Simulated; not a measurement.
# HfCl (model structure): convergence and level of theory in optics

Aim: to see which settings the spectrum of HfCl (model structure) depends on, and what each costs. The cell was made here by substitution or stacking, whether or not such a phase is known.

Program: an electronic-structure code. Level of theory: DFT, PBE, plane-wave PAW, default files, scalar-relativistic, independent-particle optical response without local fields. Results are calculated unless marked as measured.

### Step 1. Starting point

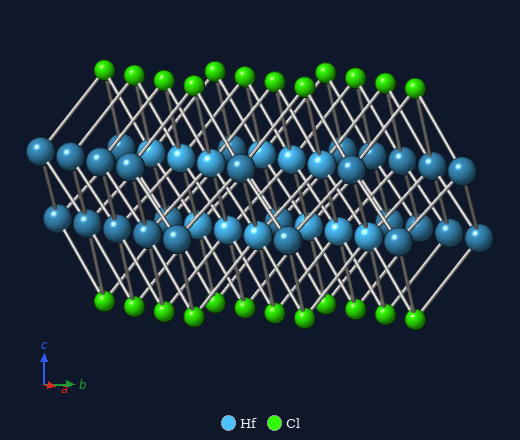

Start, viewed from the side, with the c axis up; hafnium blue, chlorine green. 3×2×1 cells are drawn. Some periodic images of atoms are drawn too.

The cell holds 4 atoms: 2 Hf and 2 Cl. Its edges and angles: a = 3.410 Å, b = 3.410 Å, c = 37.578 Å, α = 90.0°, β = 90.0°, γ = 60.0°. All Zr replaced by Hf in a single layer of ZrCl. Vacuum lies along c. The height across the vacuum is the one that the program set for its solve, not the one typed.

### Step 2. Relaxation

Spectra hang on bond lengths, so the cell is first brought to its minimum.

This step: DFT, PBE, plane-wave PAW, default files, scalar-relativistic, relaxation.

input.yaml

```yaml
crystal:
  lattice:
    - [3.41, 0.0, 0.0]
    - [1.705, 2.95314663, 0.0]
    - [0.0, 0.0, 22.888944]
  atoms:
    - { symbol: Hf, position: [0.33333333, 0.33333333, 0.54550307] }
    - { symbol: Hf, position: [0.66666667, 0.66666667, 0.45449693] }
    - { symbol: Cl, position: [0.0, 0.0, 0.34951372] }
    - { symbol: Cl, position: [0.0, 0.0, 0.65048628] }
  periodic: [true, true, false]
kpoints:
  mp_grid: { grid: [9, 9, 1] }
scf:
  occupations: { method: fermi_dirac, width: 0.05 }
hamiltonian:
  xc: pbe
  pseudopotentials: { kind: paw }
output:
  forces: true
  stress: true
relax:
  f_tol: 0.02
  max_steps: 50
  cell: {}
```

The run is started by

```bash
$ dft run input.yaml --threads 4 --pin off --max-ram 8192MiB --backend cpu --events-out ev --progress --plain --runs-dir out
```

Numbers of over 12 decimals in the logs are rounded to 6 here.

Output:

```text
[...]
cell:  # Å, volume = 375.5401 Å³
    - [3.397009, 0.0, 0]
    - [1.698504, 2.941896, 0]
    - [0, 0, 37.577888]
  atoms:
    - { symbol: Hf, position: [0.333333, 0.333333, 0.335057] }
    - { symbol: Hf, position: [0.666667, 0.666667, 0.274050] }
    - { symbol: Cl, position: [2.0462156084621247e-17, 0, 0.227375] }
    - { symbol: Cl, position: [-2.0462156084621247e-17, 0, 0.381731] }
[key lines of the parts left out:]
SCF converged after 8 iterations
Free energy (F): -33606.725218 eV
Fermi energy:    -3.452945 eV
P = ½ c Tr σ = -0.0090 N/m
```

The job ended after 16 s (4 threads of Intel Xeon Platinum 8559C (Emerald Rapids), shared host; peak memory 0.85 GiB).

With the open boundary the program solves in a cell lengthened to 37.6 Å along the normal; volumes below are of that cell.

Step by step:

| step | energy less that of the first step (eV) | largest force component (eV/Å) | volume (Å³) |
| --- | --- | --- | --- |
| 1 | 0.0000 | 5.1527 | 378.42 |
| 2 | -1.6335 | 1.9920 | 377.80 |
| 3 | -2.2564 | 0.9561 | 374.37 |
| 4 | -2.4591 | 0.8917 | 369.43 |
| 5 | -2.5097 | 0.0823 | 371.14 |
| 6 | -2.5119 | 0.0350 | 372.16 |
| 7 | -2.5136 | 0.0002 | 374.17 |
| 8 | -2.5138 | 0.0013 | 375.54 |
| 9* | -2.5137 | 0.0013 | 375.54 |

Relaxation steps marked * repeat the geometry before them on a plane-wave basis chosen anew for their cell, so energy and pressure can jump there.

The run keeps the 12 symmetry operations that it works with, so distortions that break them were not tested.

| cell as run | before | after | change |
| --- | --- | --- | --- |
| a (Å) | 3.410 | 3.397 | -0.4 % |
| b (Å) | 3.410 | 3.397 | -0.4 % |

The atoms that moved most (Å, along periodic axes as changes of fractional coordinates times the final cell, across vacuum about the mean position):

| atom | dx | dy | dz | length |
| --- | --- | --- | --- | --- |
| Cl4 | 0.000 | 0.000 | -0.544 | 0.544 |
| Cl3 | 0.000 | 0.000 | 0.544 | 0.544 |
| Hf2 | 0.000 | 0.000 | -0.105 | 0.105 |
| Hf1 | 0.000 | 0.000 | 0.105 | 0.105 |

The relaxation ends with a largest force component of 0.0013 eV/Å.

### Step 3. Spectrum

With the density converged, the vertical transitions are summed over the zone.

This step: DFT, PBE, plane-wave PAW, default files, scalar-relativistic, independent-particle optical response without local fields.

input.yaml

```yaml
crystal:
  lattice:
    - [3.3970085446, 0.0, 0.0]
    - [1.6985042723, 2.9418956965, 0.0]
    - [0.0, 0.0, 20.8]
  atoms:
    - { symbol: Hf, position: [0.3333333333, 0.3333333333, 0.5551083204] }
    - { symbol: Hf, position: [0.6666666667, 0.6666666667, 0.4448916796] }
    - { symbol: Cl, position: [0.0, 0.0, 0.3605679194] }
    - { symbol: Cl, position: [0.0, 0.0, 0.6394320806] }
kpoints:
  mp_grid: { grid: [12, 12, 1] }
scf:
  occupations: { method: fermi_dirac, width: 0.05 }
hamiltonian:
  xc: pbe
  pseudopotentials: { kind: paw }
output:
  optics:
    e_range: [0, 12]
    de: 0.05
    sigma: 0.05
    drude_damping: 0.03
    nscf_kmesh: { grid: [21, 21, 1] }
    bands: { spectra_wanted_up_to: 12 }
```

Output:

```text
[...]
Crystal: 4 atoms, lattice volume = 207.868 Å³
Basis set: ecut = 420 eV, 4089 PW (Γ)
Bands: 40, of which v1, the nominal top of the filled ones, is band 33 counted from 1 (32 counted from 0)
[...]
k-points: 19 of 144
[...]
SCF 1 converged in 11 iterations: F = -33606.723704 eV  dr2 = 7.59e-13
[...]
SCF converged after 11 iterations
Free energy (F): -33606.723704 eV
[...]
Fermi energy:    3.884284 eV
[...]
(head of the table of spectra)
# intraband_term = drude
# n_periodic_directions = 2
# eps1_interband_at_0(xx yy zz xy xz yz) = 13.939263 13.939263 4.935931 0.000000 0.000000 -0.000000
# eps1_interband_at_0_completed(xx yy zz) = 13.970043 13.970043 4.964734
# k_sum = mesh_cells
# eps2_relative_error = 0.0014
# drude_weight_relative_error = 0.0115
# eps1_interband_at_0_relative_error = 0.0064
# f_sum_interband_n_eff(xx yy zz) = 32.817589 32.817589 33.268046
# f_sum_interband_n_eff_momentum_only(xx yy zz) = 33.697178 33.697178 34.178503
# fermi_ev = 3.893667
# fermi_mp_grid = 21 21 1
# fermi_mp_shift = 0 0 0
# occupation_method = fermi_dirac
# smearing_width_ev = 5e-2
# drude_damping_ev = 3e-2
# drude_plasma_energy_squared_ev2(xx yy zz xy xz yz) = 0.829942 0.829942 0.000000 0.000000 0.000000 0.000000
# drude_plasma_energy_ev(xx yy zz) = 0.911012 0.911012 0.000000
# f_sum_intraband_n_eff(xx yy zz) = 0.125118 0.125118 0.000000
# f_sum_n_eff(xx yy zz) = 32.942707 32.942707 33.268046 of n_electrons = 66.000000
```

It took 45 s on 4 threads; peak memory 1.6 GiB; 2.9 min of CPU time.

Read-outs, printed or worked out from the files:

| Property | Result |
| --- | --- |
| strongest absorbance peak | 6.743 eV |
| peak absorbance | 23.53 % |
| bands summed | 80 |
| spectra valid up to | 17.54 eV |
| program's estimate of the k-sum error in Im epsilon | 0.14 % |
| electrons in the f-sum | 32.94 |

The absorbance of the free sheet, E ∥ x or y has structure finer than the step of the table below, so its rows give means over 0.5 eV, whole bins alone (the curve runs from 0.3 to 12 eV). Peaks (eV: height): 3.20: 21.4, 5.70: 17.4, 6.45: 20.2, 6.75: 23.5, 7.25: 23.2, 9.50: 17.3, 11.10: 18.7.

Table of absorbance of the free sheet, E ∥ x or y by photon energy; means over each step:

| photon energy (eV) | absorbance of the free sheet, E ∥ x or y (%) |
| --- | --- |
| 1.0 | 3.48 |
| 1.5 | 3.91 |
| 2.0 | 5.21 |
| 2.5 | 10.9 |
| 3.0 | 14.5 |
| 3.5 | 13.2 |
| 4.0 | 6.01 |
| 4.5 | 4.55 |
| 5.0 | 5.77 |
| 5.5 | 12.1 |
| 6.0 | 14.0 |
| 6.5 | 16.7 |
| 7.0 | 18.8 |
| 7.5 | 12.4 |
| 8.0 | 10.5 |
| 8.5 | 11.4 |
| 9.0 | 10.1 |
| 9.5 | 14.6 |
| 10.0 | 13.2 |
| 10.5 | 13.6 |
| 11.0 | 15.3 |
| 11.5 | 15.4 |

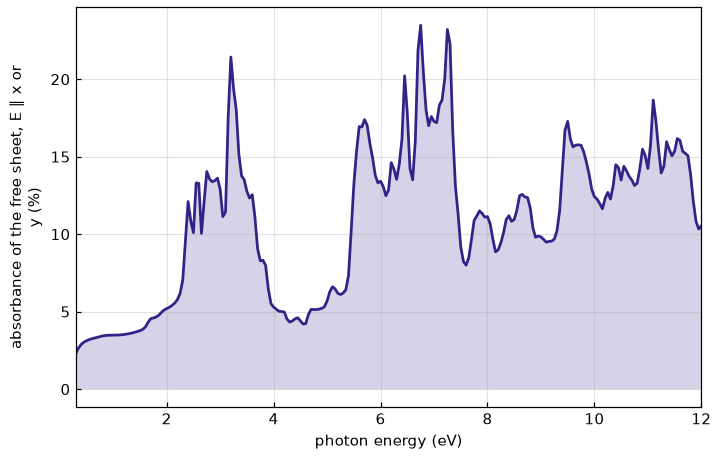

Absorbance of the free sheet, E ∥ x or y against photon energy.

### Step 4. Spin-orbit coupling

Spin-orbit coupling splits p, d and f bands, most on heavy atoms, and doubles the states to solve for.

This step: DFT, PBE, plane-wave PAW, default files, with spin-orbit coupling, independent-particle optical response without local fields.

input.yaml, as its differences from that of step 3:

```diff
@@ -16,3 +16,6 @@
   xc: pbe
-  pseudopotentials: { kind: paw }
+  pseudopotentials: { kind: paw_fr }
+magnetization:
+  noncollinear: true
+  spin_orbit: true
 output:
```

Output:

```text
[...]
Crystal: 4 atoms, lattice volume = 207.868 Å³
Basis set: ecut = 420 eV, 4089 PW (Γ)
Bands: 80, of which v1, the nominal top of the filled ones, is band 66 counted from 1 (65 counted from 0)
[...]
k-points: 19 of 144
[...]
SCF 1 converged in 13 iterations: F = -33643.996781 eV  dr2 = 3.71e-12
[...]
SCF converged after 13 iterations
Magnetization: |M| = 0.0000 μB,  M = (+0.0000, +0.0000, +0.0000) μB
[...]
Free energy (F): -33643.996781 eV
[...]
Fermi energy:    3.866454 eV
[...]
(head of the table of spectra)
# intraband_term = drude
# n_periodic_directions = 2
[...]
# eps1_interband_at_0_completed(xx yy zz) = 10.637074 10.637074 4.989517
# k_sum = mesh_cells
# eps2_relative_error = 0.0011
# drude_weight_relative_error = 0.0151
# eps1_interband_at_0_relative_error = 0.0037
# f_sum_interband_n_eff(xx yy zz) = 32.811594 32.811594 33.244908
# f_sum_interband_n_eff_momentum_only(xx yy zz) = 33.700717 33.700717 34.161832
# fermi_ev = 3.873482
# fermi_mp_grid = 21 21 1
# fermi_mp_shift = 0 0 0
# occupation_method = fermi_dirac
# smearing_width_ev = 5e-2
# drude_damping_ev = 3e-2
[...]
# drude_plasma_energy_ev(xx yy zz) = 0.802984 0.802984 0.000000
# f_sum_intraband_n_eff(xx yy zz) = 0.097205 0.097205 0.000000
# f_sum_n_eff(xx yy zz) = 32.908798 32.908798 33.244908 of n_electrons = 66.000000
```

Elapsed: 10 min, on 4 threads; peak memory 4.5 GiB; 29 min of CPU time.

This step gave:

```
strongest absorbance peak                           : 7.287 eV
peak absorbance                                     : 21.49 %
bands summed                                        : 159
spectra valid up to                                 : 17.55 eV
program's estimate of the k-sum error in Im epsilon : 0.11 %
electrons in the f-sum                              : 32.91
```

The absorbance of the free sheet has structure finer than the step of the table below, so its rows give means over 0.5 eV, whole bins alone (the curve runs from 0.3 to 12 eV). Peaks (eV: height): base run 3.20: 21.4, 5.70: 17.4, 6.45: 20.2, 6.75: 23.5, 7.25: 23.2, 9.50: 17.3, 11.10: 18.7; spin-orbit coupling 2.85: 18.7, 3.15: 17.6, 5.60: 17.6, 6.45: 19.6, 6.75: 21.3, 7.30: 21.4, 11.15: 17.1.

The runs together. Table of absorbance of the free sheet by photon energy; means over each step:

| photon energy (eV) | base run (%) | spin-orbit coupling (%) |
| --- | --- | --- |
| 1.0 | 3.48 | 3.65 |
| 1.5 | 3.91 | 4.01 |
| 2.0 | 5.21 | 5.09 |
| 2.5 | 10.9 | 10.1 |
| 3.0 | 14.5 | 14.9 |
| 3.5 | 13.2 | 12.9 |
| 4.0 | 6.01 | 6.37 |
| 4.5 | 4.55 | 4.64 |
| 5.0 | 5.77 | 5.79 |
| 5.5 | 12.1 | 12.4 |
| 6.0 | 14.0 | 13.6 |
| 6.5 | 16.7 | 16.0 |
| 7.0 | 18.8 | 18.3 |
| 7.5 | 12.4 | 13.6 |
| 8.0 | 10.5 | 10.5 |
| 8.5 | 11.4 | 11.3 |
| 9.0 | 10.1 | 10.2 |
| 9.5 | 14.6 | 14.2 |
| 10.0 | 13.2 | 13.8 |
| 10.5 | 13.6 | 13.5 |
| 11.0 | 15.3 | 15.3 |
| 11.5 | 15.4 | 15.8 |

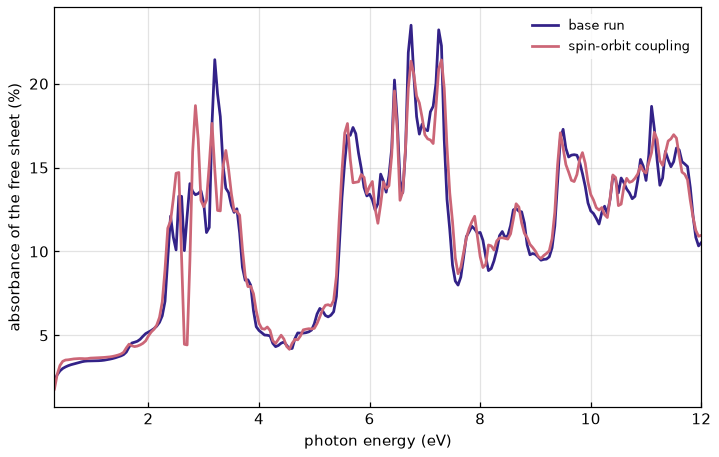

Absorbance of the free sheet against photon energy.

The strongest peak goes from 6.74 to 7.29 eV, at 13 times the base run's time.

### Step 5. One more variant

In this try the input is made faulty on purpose, to show what that does.

This step: DFT, PBE, plane-wave PAW, default files, scalar-relativistic, independent-particle optical response without local fields.

input.yaml, the sections that differ from step 4:

```yaml
scf:
  occupations: { method: fermi_dirac, width: 0.05 }
  max_iter: 60
hamiltonian:
  xc: pbe
  pseudopotentials: { kind: paw }
output:
  optics:
    e_range: [0, 12]
    de: 0.05
    sigma: 0.05
    drude_damping: 0.03
    nscf_kmesh: { grid: [1, 1, 1] }
    bands: { spectra_wanted_up_to: 12 }
    kdotp_interpolation: "off"
# crystal, kpoints: as in step 4
# magnetization: removed
```

Output:

```text
[...]
Crystal: 4 atoms, lattice volume = 207.868 Å³
Basis set: ecut = 420 eV, 4089 PW (Γ)
Bands: 40, of which v1, the nominal top of the filled ones, is band 33 counted from 1 (32 counted from 0)
Symmetry: 12 space group operations
[...]
k-points: 19 of 144
[...]
SCF iter   1: F=—  HF=-33606.722532 eV  |F-HF|=—  |Δ(HF+E_count)|=         —  Δρ=2.85e-3  dr2=2.27e-2  ethr=1.77e-3  ⟨swp⟩=7.6  Hψ=3071  notcnv=0  defer=1
[...]
SCF iter  11: F=-33606.723704 eV  HF=-33606.723704 eV  |F-HF|=7.28e-11  |Δ(HF+E_count)|=  7.28e-11  Δρ=2.36e-8  dr2=7.59e-13  ethr=1.00e-12  ⟨swp⟩=7.8  Hψ=2554  notcnv=0
SCF 1 converged in 11 iterations: F = -33606.723704 eV  dr2 = 7.59e-13
[...]
NSCF: frozen V_eff on 1 k-points
WARN: output.optics: on 11 of the rows wanted, those up to 12.000 eV, the interband eps1 + i eps2 is not bounded in the bands left out, and is left empty along some axis. In full: what the bands over the 80 summed would add to the interband eps1 and eps2 is held between a lower and an upper bound (14 Lanczos steps). eps1_interband and eps2_interband are given on every row as the summed bands alone make them. Along an axis, on a row where the two bounds hold the interband eps1 + i eps2 to 0.5 % of its modulus, its cells (eps1_interband_completed, eps2_interband_completed) are given (a cell that is left empty reads nan in the table and null in the record). [rest of the remark cut]
SCF converged after 11 iterations
Free energy (F): -33606.723704 eV
[...]
Internal energy: -33606.717219 eV  (E = F + TS)
E sigma→0 (E₀):  -33606.720461 eV
Entropy (-TS):   -0.006486 eV (-1.621 meV/atom)
Fermi energy:    3.884284 eV
[...]
--- Band table (eV; the first three rows and the last of 19) ---
  k-point 0: bands = [... 29 lower, -0.9561, 0.2120, 1.6469, 4.0940, 4.0940, 4.6824, 4.7197, 4.7197, ... 3 higher]
  k-point 1: bands = [... 29 lower, -0.9951, 0.3378, 1.6993, 3.8292, 4.1460, 4.6736, 4.7911, 4.8375, ... 3 higher]
  k-point 2: bands = [... 29 lower, -1.1058, 0.5117, 1.8081, 3.2978, 4.3156, 4.6023, 4.9519, 5.1776, ... 3 higher]
  k-point 18: bands = [... 29 lower, -2.2499, 1.6455, 2.2826, 2.2826, 4.9967, 4.9967, 6.1496, 6.5281, ... 3 higher]
```

It took 2.9 s on 4 threads; peak memory 0.64 GiB; 9.2 s of CPU time.

The run finished. A setting was moved off its sound value on purpose, so it serves as a test and not as the result.

The fault put into the input: one k-point with the interpolation off (output.optics.kdotp_interpolation = "off" and output.optics.nscf_kmesh.grid = [1, 1, 1]).

The base run's input doesn't have this fault.

### Step 6. Uniaxial strain, x -4.0 %

How does the response follow a deformation of the cell?

input.yaml, as its differences from that of step 5:

```diff
@@ -2,4 +2,4 @@
   lattice:
-    - [3.3970085446, 0.0, 0.0]
-    - [1.6985042723, 2.9418956965, 0.0]
+    - [3.2611282028, 0.0, 0.0]
+    - [1.6305641014, 2.9418956965, 0.0]
     - [0.0, 0.0, 20.8]
@@ -14,3 +14,2 @@
   occupations: { method: fermi_dirac, width: 0.05 }
-  max_iter: 60
 hamiltonian:
@@ -24,4 +23,3 @@
     drude_damping: 0.03
-    nscf_kmesh: { grid: [1, 1, 1] }
+    nscf_kmesh: { grid: [22, 22, 1] }
     bands: { spectra_wanted_up_to: 12 }
-    kdotp_interpolation: "off"
```

Output:

```text
[...]
Crystal: 4 atoms, lattice volume = 199.553 Å³
Basis set: ecut = 420 eV, 3957 PW (Γ)
Bands: 40, of which v1, the nominal top of the filled ones, is band 33 counted from 1 (32 counted from 0)
[...]
k-points: 43 of 144
[...]
SCF 1 converged in 11 iterations: F = -33606.655143 eV  dr2 = 6.42e-13
[...]
SCF converged after 11 iterations
Free energy (F): -33606.655143 eV
[...]
Fermi energy:    4.135641 eV
[...]
(head of the table of spectra)
# intraband_term = drude
# n_periodic_directions = 2
[...]
# eps1_interband_at_0_completed(xx yy zz) = 11.990154 10.240399 5.066879
# k_sum = mesh_cells
# eps2_relative_error = 0.0012
# drude_weight_relative_error = 0.0112
# eps1_interband_at_0_relative_error = 0.0051
# f_sum_interband_n_eff(xx yy zz) = 32.846596 32.761128 33.282424
# f_sum_interband_n_eff_momentum_only(xx yy zz) = 33.684178 33.649917 34.177460
# fermi_ev = 4.134808
# fermi_mp_grid = 22 22 1
# fermi_mp_shift = 0 0 0
# occupation_method = fermi_dirac
# smearing_width_ev = 5e-2
# drude_damping_ev = 3e-2
[...]
# drude_plasma_energy_ev(xx yy zz) = 0.964178 1.086582 0.000000
# f_sum_intraband_n_eff(xx yy zz) = 0.134542 0.170871 0.000000
# f_sum_n_eff(xx yy zz) = 32.981139 32.931999 33.282424 of n_electrons = 66.000000
```

The job ended after 84 s (4 threads; peak memory 2.9 GiB; 5.2 min of CPU time).

This step gave:

| Property | Result |
| --- | --- |
| strongest absorbance peak | 3.529 eV |
| peak absorbance | 22.15 % |
| bands summed | 78 |
| spectra valid up to | 17.39 eV |
| program's estimate of the k-sum error in Im epsilon | 0.12 % |
| electrons in the f-sum | 32.98 |

The atoms keep their fractional positions in the strained cell; they aren't relaxed.

The strongest peak, at 6.74 eV before, now lies at 3.53 eV, at 1.8 times the base run's time.

(Part 1 of 2 ends here.)

[Logs are printed without paths, hosts, clocks, repeated set-up lines and the standing remarks that a program may print on its own settings, such as how far it seeks lower states.]

[Hosts, paths, dates, database ids (printed as entryN), source tags and the programs' standing remarks are cut or masked in the printed files.]
